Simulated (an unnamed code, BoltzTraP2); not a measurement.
# LiLuO2: band edges, effective masses and transport

How do electrons and holes move in LiLuO2? Find the band edges, their curvature and the transport coefficients against doping.

Program: the unnamed code. Level of theory: DFT PBEsol, scalar-relativistic, plane waves, PAW. Results are calculated unless marked as measured.

**1. The starting structure**

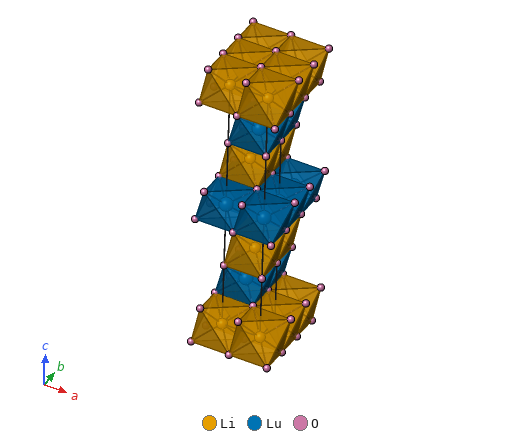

The starting structure, seen slightly off an axis (lithium orange, lutetium blue, oxygen pink). 1×2×1 cells are drawn. This picture shows the conventional cell, with its axes. Some periodic images of atoms are drawn too.

**2. A first look on a coarse mesh**

A cheap first run: it tells metal from semiconductor and sets the mesh and the occupations of what follows.

Contents of input.yaml:

```yaml
crystal:
  lattice:
    - [1.636918, 0.945075, 5.032526]
    - [-1.636918, 0.945075, 5.032526]
    - [0.0, -1.89015, 5.032526]
  atoms:
    - { symbol: Li, position: [1.0, 0.0, 0.0] }
    - { symbol: Lu, position: [0.5, 0.5, 0.5] }
    - { symbol: O, position: [0.243887, 0.243887, 0.243887] }
    - { symbol: O, position: [0.756113, 0.756113, 0.756113] }
kpoints:
  mp_grid: { grid: [6, 6, 6] }
hamiltonian:
  xc: pbesol
scf:
  occupations: { method: gaussian, width: 0.1 }
output:
  forces: true
  stress: true
  eigenvalues: true
```

Run with:

```console
$ dft run input.yaml --threads 2 --pin off --max-ram 5120MiB --backend cpu --events-out ev --progress --plain --runs-dir out
```

Numbers of over 12 decimals in the logs are rounded to 6 here.

Log:

```text
basis.fft_grid_basis auto: the FFT boxes are laid along the combinations [[1, 0, -1], [0, 1, -1], [0, 0, 1]] of the cell's own vectors, 3.274, 3.274 and 5.376 Å long. The dense box has 24×24×36 points. Along the cell's own vectors, as sized, it would have 36×36×36, 2.25 times as many. Of the 12 symmetry operations that the crystal satisfies within crystal.symmetry.tolerance (time reversal apart; of a slab, those that [...]
Engine: dft, aarch64-unknown-linux-gnu
Pseudopotentials: kind: paw
Pseudopotential: Li, paw, valence charge 3, recommended cutoff 420 eV (normal), Li.paw
Pseudopotential: Lu, paw, valence charge 25, recommended cutoff 420 eV (normal), Lu.paw
Pseudopotential: O, paw, valence charge 6, recommended cutoff 420 eV (normal), O.paw
Functional definition: PBEsol
  exchange = pbesol_x
  correlation = pbesol_c
Crystal: 4 atoms, lattice volume = 46.712 Å³
Basis set: ecut = 420 eV, 923 PW (Γ), FFT grids on a1−a3, a2−a3, a3, exchange–correlation on 48×48×72 points (8 copies of the dense FFT grid, shifted against one another)
Bands: 24, of which v1, the nominal top of the filled ones, is band 20 counted from 1 (19 counted from 0)
Symmetry: 12 space group operations
Space group: R-3m (ITA 166), of the structure as read, at distance tolerance 3.6e-5 Å
k-points: 32 of 216
Non-local potential: Li, projectors of the file, l = 0: 3, l = 1: 2, l = 2: 1
Non-local potential: Lu, projectors of the file, l = 0: 3, l = 1: 2, l = 2: 2, l = 3: 3
Non-local potential: O, projectors of the file, l = 0: 2, l = 1: 2, l = 2: 1
PAW form: soft (Blöchl's): semilocal exchange-correlation on the pseudo side does not see the compensation charge
PAW frozen core: Lu, regenerated for the run's functional, and the local potential with it (the file was generated under x = pbe(κ = 0.804, μ = 0.219515), c = pbe(β = 0.066725))
PAW frozen core: O, regenerated for the run's functional, and the local potential with it (the file was generated under x = pbe(κ = 0.804, μ = 0.219515), c = pbe(β = 0.066725))
PAW one-centre angular grid: Li, 110 points (default); XC on 64 Gauss nodes
PAW one-centre angular grid: Lu, 590 points (default); XC on 64 Gauss nodes
PAW one-centre angular grid: O, 110 points (default); XC on 64 Gauss nodes
Initial density: superposition of atomic densities (neutral atoms: chi_scale 0, normalization atom), corrected by the library's trained network
Initial wavefunctions: pseudopotential atomic-orbital guess
Functional: x = pbesol(κ = 0.804, μ = 0.123457), c = pbesol(β = 0.046)
SCF iter   1: F=—  HF=-15942.771920 eV  |F-HF|=—  |Δ(HF+E_count)|=         —  Δρ=1.58e-2  dr2=1.03e-1  ethr=1.77e-3  ⟨swp⟩=5.5  Hψ=3951  notcnv=0
preconditioner: auto → none  [insulator: Δε(μ)=4.040 eV  Ē_g=13.982 eV  σ=0.100 eV  W_gap=1.00  n_scr=16 (ndim 8)  ℏωp=32.6 eV  f_vac=0.033  D(μ)=0.00/eV (n_scr^D=0)  ε∞_Penn≈6.4]
SCF iter   2: F=—  HF=-15942.757289 eV  |F-HF|=—  |Δ(HF+E_count)|=   1.46e-2  Δρ=1.20e-2  dr2=5.68e-2  ethr=2.59e-4  ⟨swp⟩=3.1  Hψ=2058  notcnv=0
SCF iter   3: F=—  HF=-15942.742841 eV  |F-HF|=—  |Δ(HF+E_count)|=   1.44e-2  Δρ=1.02e-3  dr2=2.38e-4  ethr=1.42e-4  ⟨swp⟩=2.0  Hψ=1362  notcnv=0
SCF iter   4: F=—  HF=-15942.742688 eV  |F-HF|=—  |Δ(HF+E_count)|=   1.54e-4  Δρ=4.81e-4  dr2=5.86e-5  ethr=5.96e-7  ⟨swp⟩=3.2  Hψ=2002  notcnv=0
SCF iter   5: F=—  HF=-15942.742697 eV  |F-HF|=—  |Δ(HF+E_count)|=   9.15e-6  Δρ=1.10e-4  dr2=2.25e-6  ethr=1.47e-7  ⟨swp⟩=2.6  Hψ=1566  notcnv=0
SCF iter   6: F=—  HF=-15942.742698 eV  |F-HF|=—  |Δ(HF+E_count)|=   1.44e-6  Δρ=3.83e-5  dr2=4.82e-7  ethr=5.64e-9  ⟨swp⟩=2.5  Hψ=1594  notcnv=0
SCF iter   7: F=-15942.742698 eV  HF=-15942.742698 eV  |F-HF|=8.19e-9  |Δ(HF+E_count)|=   1.82e-7  Δρ=1.08e-5  dr2=1.81e-8  ethr=2.50e-10  ⟨swp⟩=6.8  Hψ=5523  notcnv=0
SCF 1 converged in 7 iterations: F = -15942.742698 eV  dr2 = 1.81e-8
  greatest PAW one-centre occupation: 0.999 electrons in one spin orbital (limit 2), on the Li atom at site 0 (counted from 0), in its partial waves of l = 0
SCF converged after 7 iterations
Free energy (F): -15942.742698 eV
Harris-Foulkes:  -15942.742698 eV  (|F-HF|=8.19e-9)
Internal energy: -15942.742698 eV  (E = F + TS)
E sigma→0 (E₀):  -15942.742698 eV
Fermi energy:    11.699015 eV
--- Per-component energies (eV) ---
  E_band       = -65.362305
  E_kinetic    = 794.634433
  E_local      = -8313.270694  (includes V_loc(G=0)·N_el)
  E_nonlocal   = 645.685561
  E_hartree    = 3502.381448
  E_xc         = -375.976512
  E_vxc        = -462.478466  (∫ρ·V_xc dr)
  E_paw        = -7580.017325  (= ΣΔE_a)
  E_vpaw       = 265.296590  (= ΣTr[D̂ρ^β])
  E_aug_tail   = 0.004901  (compensation charges beyond the density's cutoff)
  E_ewald      = -4617.447253
  E_core_change = 1.262743  (= ΣΔE_core)
  E_smearing   = -0.000000  (= −TS)
  E_closure    = 0.000000  (closes the sum)
  Σ components = -15942.742698   (vs F -15942.742698, Δ=0.00e0)
--- Forces (eV/Å), atoms counted from 1 ---
  atom   1  Li     0.00000000    -0.00000000     0.00000000
  atom   2  Lu    -0.00000000     0.00000000     0.00000000
  atom   3  O      0.00000000     0.00000000     0.05479391
  atom   4  O     -0.00000000    -0.00000000    -0.05479391
  max |Σ_I F_I| component: 2.31e-18 eV/Å
--- Stress (GPa, compression-positive) ---
       -2.516883       0.000000      -0.000000
        0.000000      -2.516883       0.000000
       -0.000000       0.000000      -1.812407
  P = ⅓ Tr σ = -2.2821 GPa (-22.821 kbar)
--- Band table (eV; the first three rows and the last of 32) ---
  k-point 0: bands = [... 16 lower, 7.9283, 9.5437, 9.5437, 9.5997, 13.8961, 15.9941, 15.9941, 16.8377]
  k-point 1: bands = [... 16 lower, 7.9872, 8.7724, 9.2983, 9.5269, 14.8375, 15.3718, 16.5919, 16.7867]
  k-point 2: bands = [... 16 lower, 7.9688, 8.0331, 9.0404, 9.0882, 14.5383, 16.5001, 17.2512, 17.9346]
  k-point 31: bands = [... 16 lower, 7.9283, 8.7351, 9.4803, 9.4803, 14.6905, 16.0386, 16.0386, 16.6722]
```

Wall time 1.5 s (2 threads of Arm Neoverse V2, shared host); peak memory 0.33 GiB; 2.6 s of CPU time.

Reading the cycles: dr2 is the Hartree energy of the density residual (eV), the measure of convergence; HF is the Harris–Foulkes estimate of the energy, which meets the free energy F at convergence.

This step gave:

```
free energy                         : -15942.7427 eV
pressure                            : -2.282 GPa
energy per atom                     : -3985.6857 eV
volume per atom                     : 11.68 Å³
VBM k                               : 0, 0, 0
CBM k                               : 0, -0.5, -0.5
gap on the ground-state mesh        : 4.201 eV
direct gap on the ground-state mesh : 4.296 eV
```

Force by atom:

| atom | x (eV/Å) | y (eV/Å) | z (eV/Å) | size |
| --- | --- | --- | --- | --- |
| Li1 | 0.0000 | 0.0000 | 0.0000 | 0.0000 |
| Lu2 | 0.0000 | 0.0000 | 0.0000 | 0.0000 |
| O3 | 0.0000 | 0.0000 | 0.0548 | 0.0548 |
| O4 | 0.0000 | 0.0000 | -0.0548 | 0.0548 |

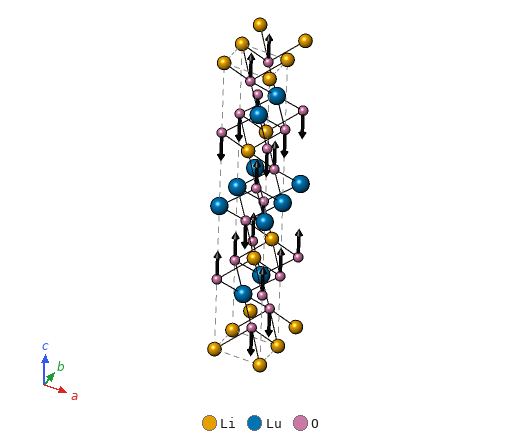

Force as arrows, the longest 0.0548 eV/Å. Bonds to atoms that aren't drawn are left out. 1×2×1 conventional cells are drawn. Some periodic images of atoms are drawn too.

The cell starts stretched (-2.3 GPa), and the mesh shows a gap of 4.20 eV.

**3. Relaxation**

Band edges move by tens of meV for each per cent of volume, so cell and ions are relaxed before anything is read from the bands.

input.yaml, the sections that differ from step 2:

```yaml
kpoints:
  mp_grid: { grid: [9, 9, 9] }
scf:
  occupations: { method: gaussian, width: 0.02 }
output:
  forces: true
  stress: true
  eigenvalues: true
  write_density: true
  write_potential: true
  elf: true
  volumetric_format: npy
relax:
  adjacent_minimum: "off"
  f_tol: 0.005
  max_steps: 80
  cell: { stress_tol: 0.05 }
# crystal, hamiltonian: as in step 2
```

Log:

```text
[...]
Crystal: 4 atoms, lattice volume = 46.712 Å³
Basis set: ecut = 420 eV, 923 PW (Γ), FFT grids on a1−a2, a2, −a2+a3, exchange–correlation on 48×72×48 points (8 copies of the dense FFT grid, shifted against one another)
Bands: 24, of which v1, the nominal top of the filled ones, is band 20 counted from 1 (19 counted from 0)
Symmetry: 12 space group operations
[...]
k-points: 85 of 729
[...]
SCF iter   1: F=—  HF=-15942.772378 eV  |F-HF|=—  |Δ(HF+E_count)|=         —  Δρ=1.58e-2  dr2=1.04e-1  ethr=1.77e-3  ⟨swp⟩=5.9  Hψ=10829  notcnv=0
[...]
SCF iter   7: F=-15942.743407 eV  HF=-15942.743407 eV  |F-HF|=1.06e-8  |Δ(HF+E_count)|=   2.52e-7  Δρ=1.14e-5  dr2=2.08e-8  ethr=2.50e-10  ⟨swp⟩=11.4  Hψ=22467  notcnv=0
the search or the solves at the SCF's close seem to have found levels that the self-consistency loop had missed (the run counts 1). By its estimate they hold under 1e-12 electrons; where the run keeps them, the occupations were computed again with them
SCF 1 converged in 7 iterations: F = -15942.743407 eV  dr2 = 2.08e-8
[...]
relax step   1: F+E_penalty+E_count = -15942.74340747 eV  Δ(F+E_penalty+E_count) = +0.000e0 eV  max|allowed force component| = 5.491e-2 eV/Å  Δτ_max = 0.0000 Å  P = -2.290 GPa  Ω = 46.712 Å³  (7 SCF iters, dr2 threshold 1.00e-7 eV, accepted)
Crystal: 4 atoms, lattice volume = 45.601 Å³
Basis set: ecut = 420 eV, 899 PW (Γ), FFT grids on a1−a2, a2, −a2+a3, exchange–correlation on 48×72×48 points (8 copies of the dense FFT grid, shifted against one another)
[...]
iter 1 solved again at ethr=1.04e-5 eV; its pass at ethr=3.10e-3 eV (dr2=4.17e-3 eV) is discarded
[...]
SCF iter   7: F=-15942.756595 eV  HF=-15942.756595 eV  |F-HF|=4.26e-9  |Δ(HF+E_count)|=   1.72e-7  Δρ=4.97e-6  dr2=6.62e-9  ethr=4.25e-10  ⟨swp⟩=13.1  Hψ=22315  notcnv=0
SCF 2 converged in 7 iterations: F = -15942.756595 eV  dr2 = 6.62e-9
[...]
relax step   2: F+E_penalty+E_count = -15942.75659478 eV  Δ(F+E_penalty+E_count) = -1.319e-2 eV  max|allowed force component| = 1.438e-2 eV/Å  Δτ_max = 0.0196 Å  P = +0.022 GPa  Ω = 45.601 Å³  energy of the carried Pulay correction = +4.484e-3 eV  (7 SCF iters, dr2 threshold 4.00e-7 eV, accepted)
Crystal: 4 atoms, lattice volume = 45.460 Å³
Basis set: ecut = 420 eV, 887 PW (Γ), FFT grids on a1−a2, a2, −a2+a3, exchange–correlation on 48×72×48 points (8 copies of the dense FFT grid, shifted against one another)
[...]
SCF iter   5: F=-15942.757925 eV  HF=-15942.757925 eV  |F-HF|=1.56e-8  |Δ(HF+E_count)|=   5.26e-7  Δρ=5.83e-6  dr2=1.52e-8  ethr=1.00e-9  ⟨swp⟩=14.5  Hψ=23837  notcnv=0
SCF 3 converged in 5 iterations: F = -15942.757925 eV  dr2 = 1.52e-8
  Residual-converged pass: ⟨swp⟩=1.0  Hψ=2382  notcnv=0  max |occ|·‖R‖ = 7.0e-9 eV (tolerance 1.0e-8 eV)  dr2=1.52e-8  dr2_onsite=1.08e-8  max |Δocc| = 0.0e0
relax step   3: F+E_penalty+E_count = -15942.75792467 eV  Δ(F+E_penalty+E_count) = -1.330e-3 eV  max|allowed force component| = 2.107e-3 eV/Å  Δτ_max = 0.0024 Å  P = +0.045 GPa  Ω = 45.460 Å³  energy of the carried Pulay correction = +5.059e-3 eV  (5 SCF iters, dr2 threshold 4.00e-7 eV, accepted)
[...]
relax step   4: F+E_penalty+E_count = -15942.75778217 eV  Δ(F+E_penalty+E_count) = +1.425e-4 eV  max|allowed force component| = 9.629e-5 eV/Å  Δτ_max = 0.0010 Å  P = -0.003 GPa  Ω = 45.514 Å³  energy of the carried Pulay correction = +4.839e-3 eV  (4 SCF iters, dr2 threshold 1.65e-7 eV, accepted)
[...]
relax step   5: F+E_penalty+E_count = -15942.75352234 eV  Δ(F+E_penalty+E_count) = +4.260e-3 eV  max|allowed force component| = 3.569e-4 eV/Å  Δτ_max = 0.0000 Å  P = -0.153 GPa  Ω = 45.514 Å³  stress off target by 1.81e-1 GPa  SCF on the basis re-selected at this cell (its energy is not comparable with the rows above)  (7 SCF iters)
[...]
relax step   6: F+E_penalty+E_count = -15942.75389054 eV  Δ(F+E_penalty+E_count) = -3.682e-4 eV  max|allowed force component| = 4.412e-4 eV/Å  Δτ_max = 0.0013 Å  P = -0.002 GPa  Ω = 45.434 Å³  energy of the carried Pulay correction = +3.263e-4 eV  (4 SCF iters, dr2 threshold 8.20e-8 eV, accepted)
[...]
SCF iter   6: F=-15942.753523 eV  HF=-15942.753523 eV  |F-HF|=3.64e-12  |Δ(HF+E_count)|=  3.27e-11  Δρ=1.27e-7  dr2=3.12e-12  ethr=1.00e-12  ⟨swp⟩=8.4  Hψ=13807  notcnv=0
SCF 7 converged in 6 iterations: F = -15942.753523 eV  dr2 = 3.12e-12
relax step   7: F+E_penalty+E_count = -15942.75352259 eV  Δ(F+E_penalty+E_count) = +3.679e-4 eV  max|allowed force component| = 4.091e-4 eV/Å  Δτ_max = 0.0000 Å  P = -0.007 GPa  Ω = 45.434 Å³  stress off target by 1.27e-2 GPa  SCF on the basis re-selected at this cell (its energy is not comparable with the rows above)  (6 SCF iters)
[...]
SCF converged after 6 iterations
Free energy (F): -15942.753523 eV
[...]
Internal energy: -15942.753523 eV  (E = F + TS)
E sigma→0 (E₀):  -15942.753523 eV
Fermi energy:    12.098797 eV
[...]
--- Forces (eV/Å), atoms counted from 1 ---
  atom   1  Li     0.00000000    -0.00000000     0.00000000
  atom   2  Lu     0.00000000     0.00000000     0.00000000
  atom   3  O      0.00000000     0.00000000    -0.00040906
  atom   4  O     -0.00000000    -0.00000000     0.00040906
  max |Σ_I F_I| component: 6.94e-18 eV/Å
--- Stress (GPa, compression-positive) ---
       -0.004683       0.000000       0.000000
        0.000000      -0.004683       0.000000
        0.000000       0.000000      -0.012665
  P = ⅓ Tr σ = -0.0073 GPa (-0.073 kbar)
--- Band table (eV; the first three rows and the last of 85) ---
  k-point 0: bands = [... 16 lower, 8.3423, 9.9425, 9.9425, 10.0341, 14.4776, 16.3883, 16.3883, 17.1989]
  k-point 1: bands = [... 16 lower, 8.3695, 9.5381, 9.8150, 10.0043, 15.0103, 15.9164, 16.6755, 17.1771]
  k-point 2: bands = [... 16 lower, 8.4175, 8.8456, 9.5835, 9.7898, 15.2651, 16.2455, 17.2269, 17.4255]
  k-point 84: bands = [... 16 lower, 8.3757, 9.2980, 9.5092, 9.7231, 15.6109, 16.0880, 16.7332, 16.9815]
--- Relaxed structure (5 steps of the walk, 5 accepted, 2 SCFs on fresh bases) ---
  F+E_penalty+E_count = -15942.75352259 eV   max|allowed force component| = 4.091e-4 eV/Å   (the final SCF, on the basis selected at the relaxed cell)
  cell:  # Å, volume = 45.4343 Å³
    - [1.625102, 0.938253, 4.966288]
    - [-1.625102, 0.938253, 4.966288]
    - [0, -1.876507, 4.966288]
  atoms:
    - { symbol: Li, position: [1.0, 5.551115123125783e-17, 0.0] }
    - { symbol: Lu, position: [0.500000, 0.500000, 0.500000] }
    - { symbol: O, position: [0.245366, 0.245366, 0.245366] }
    - { symbol: O, position: [0.754634, 0.754634, 0.754634] }
```

The job ended after 26 s (2 threads; peak memory 0.4 GiB).

The steps of the relaxation:

| step | energy less that of the first step (eV) | largest force component (eV/Å) | pressure (GPa) | volume (Å³) |
| --- | --- | --- | --- | --- |
| 1 | 0.0000 | 0.0549 | -2.29 | 46.71 |
| 2 | -0.0132 | 0.0144 | 0.02 | 45.60 |
| 3 | -0.0145 | 0.0021 | 0.04 | 45.46 |
| 4 | -0.0144 | 0.0001 | 0.00 | 45.51 |
| 5* | -0.0101 | 0.0004 | -0.15 | 45.51 |
| 6 | -0.0105 | 0.0004 | 0.00 | 45.43 |
| 7* | -0.0101 | 0.0004 | -0.01 | 45.43 |

Relaxation steps marked * repeat the geometry before them on a plane-wave basis chosen anew for their cell, so energy and pressure can jump there.

Forces are held to the 12 operations that the run works with; a distortion that breaks them can't arise in this run.

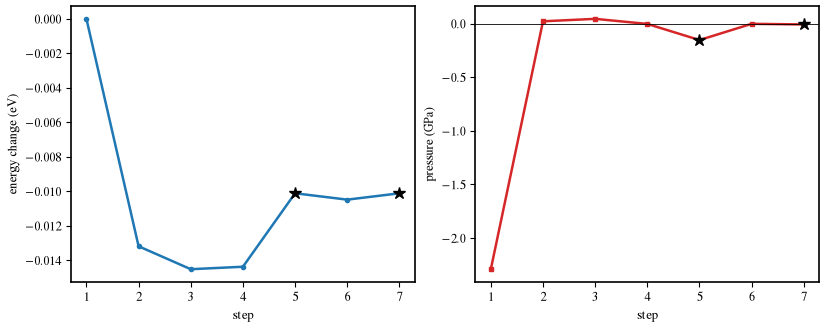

Energy and pressure along the relaxation. Stars mark steps on a basis chosen anew.

| conventional cell, symmetrised | before | after | change |
| --- | --- | --- | --- |
| a (Å) | 3.274 | 3.250 | -0.7 % |
| b (Å) | 3.274 | 3.250 | -0.7 % |
| c (Å) | 15.098 | 14.899 | -1.3 % |
| volume (Å³/atom) | 11.68 | 11.36 | -2.7 % |

The atoms that moved most (Å, as changes of fractional coordinates times the final cell):

| atom | dx | dy | dz | length |
| --- | --- | --- | --- | --- |
| O4 | 0.000 | 0.000 | -0.022 | 0.022 |
| O3 | 0.000 | 0.000 | 0.022 | 0.022 |

The relaxed structure:

```cif
data_structure
_symmetry_space_group_name_H-M 'P 1'
_symmetry_Int_Tables_number 1
_cell_length_a 5.3090
_cell_length_b 5.3090
_cell_length_c 5.3090
_cell_angle_alpha 35.649
_cell_angle_beta 35.649
_cell_angle_gamma 35.649
_cell_volume 45.43
loop_
_atom_site_label
_atom_site_type_symbol
_atom_site_fract_x
_atom_site_fract_y
_atom_site_fract_z
_atom_site_occupancy
Li1 Li 0.00000 0.00000 0.00000 1
Lu2 Lu 0.50000 0.50000 0.50000 1
O3 O 0.24537 0.24537 0.24537 1
O4 O 0.75463 0.75463 0.75463 1
```

Numbers from this step:

| Property | Result |
| --- | --- |
| free energy | -15942.7535 eV |
| pressure | -0.007344 GPa |
| energy per atom | -3985.6884 eV |
| volume per atom | 11.36 Å³ |
| CBM k | 0.1111, -0.4444, -0.4444 |
| gap on the ground-state mesh | 4.130 eV |
| direct gap on the ground-state mesh | 4.443 eV |

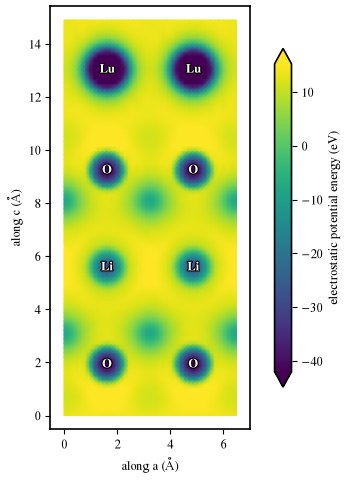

Electrostatic potential energy in the ac plane of the conventional cell at fractional y = 0.000, with atoms of Li and Lu and O within 0.2 Å of it. With pseudopotentials it is smooth inside the atoms' cores, unlike the true potential. The map starts off the cell's origin, so that atoms lie inside it.

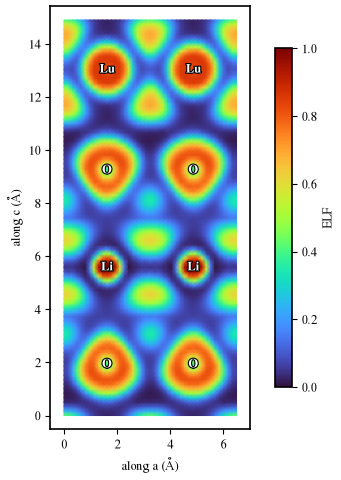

ELF in the ac plane of the conventional cell at fractional y = 0.000, with atoms of Li and Lu and O within 0.2 Å of it. It is the smooth field of the valence electrons, not physical close to the nuclei. The map starts off the cell's origin, so that atoms lie inside it.

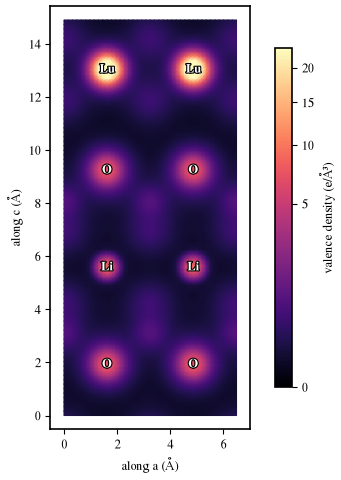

Valence density in the ac plane of the conventional cell at fractional y = 0.000, with atoms of Li and Lu and O within 0.2 Å of it. It is the smooth field of the valence electrons, not physical close to the nuclei. The map starts off the cell's origin, so that atoms lie inside it. The colour scale is stretched toward low values.

**4. Tight relaxation**

The runs that follow take small differences, which need a base closer to rest than an ordinary relaxation gives.

Contents of input.yaml:

```yaml
crystal:
  lattice:
    - [1.6251023063, 0.938253254, 4.9662882625]
    - [-1.6251023063, 0.938253254, 4.9662882625]
    - [0.0, -1.876506508, 4.9662882625]
  atoms:
    - { symbol: Li, position: [1.0, 0.0, 0.0] }
    - { symbol: Lu, position: [0.5, 0.5, 0.5] }
    - { symbol: O, position: [0.2453655489, 0.2453655489, 0.2453655489] }
    - { symbol: O, position: [0.7546344511, 0.7546344511, 0.7546344511] }
kpoints:
  mp_grid: { grid: [9, 9, 9] }
hamiltonian:
  xc: pbesol
scf:
  occupations: { method: fixed }
output:
  forces: true
  stress: true
  eigenvalues: true
relax:
  adjacent_minimum: "off"
  f_tol: 0.001
  max_steps: 60
  cell: { stress_tol: 0.01 }
```

Log:

```text
[...]
Crystal: 4 atoms, lattice volume = 45.434 Å³
Basis set: ecut = 420 eV, 887 PW (Γ), FFT grids on a1−a3, a2−a3, a3, exchange–correlation on 48×48×72 points (8 copies of the dense FFT grid, shifted against one another)
Bands: 24, of which v1, the nominal top of the filled ones, is band 20 counted from 1 (19 counted from 0)
Symmetry: 12 space group operations
[...]
--- Relaxed structure (2 steps of the walk, 2 accepted, 1 SCFs on fresh bases) ---
[...]
cell:  # Å, volume = 45.4314 Å³
    - [1.625124, 0.938266, 4.965833]
    - [-1.625124, 0.938266, 4.965833]
    - [0, -1.876532, 4.965833]
  atoms:
    - { symbol: Li, position: [1.0, 5.551115123125783e-17, 0.0] }
    - { symbol: Lu, position: [0.5, 0.5, 0.5] }
    - { symbol: O, position: [0.245366, 0.245366, 0.245366] }
    - { symbol: O, position: [0.754634, 0.754634, 0.754634] }
[key lines of the parts left out:]
SCF converged after 7 iterations
Free energy (F): -15942.753524 eV
Fermi energy:    10.035345 eV
P = ⅓ Tr σ = -0.0012 GPa (-0.012 kbar)
```

It took 9.7 s on 2 threads; peak memory 0.39 GiB; 19 s of CPU time.

Little changed from the start: no atom moved by 0.005 Å and no cell edge by 0.1 %.

This step gave:

```yaml
pressure: -0.001230 GPa
direct_gap_on_the_ground_state_mesh: 4.444 eV
```

(Continued in part 2 of 3.)

[Launcher and loader lines and one remark on files are left out of these logs.]

[Logs are printed without paths, hosts, clocks, repeated set-up lines and the standing remarks that a program may print on its own settings, such as how far it seeks lower states.]

[Hosts, paths, dates, database ids (printed as entryN), source tags and the programs' standing remarks are cut or masked in the printed files.]
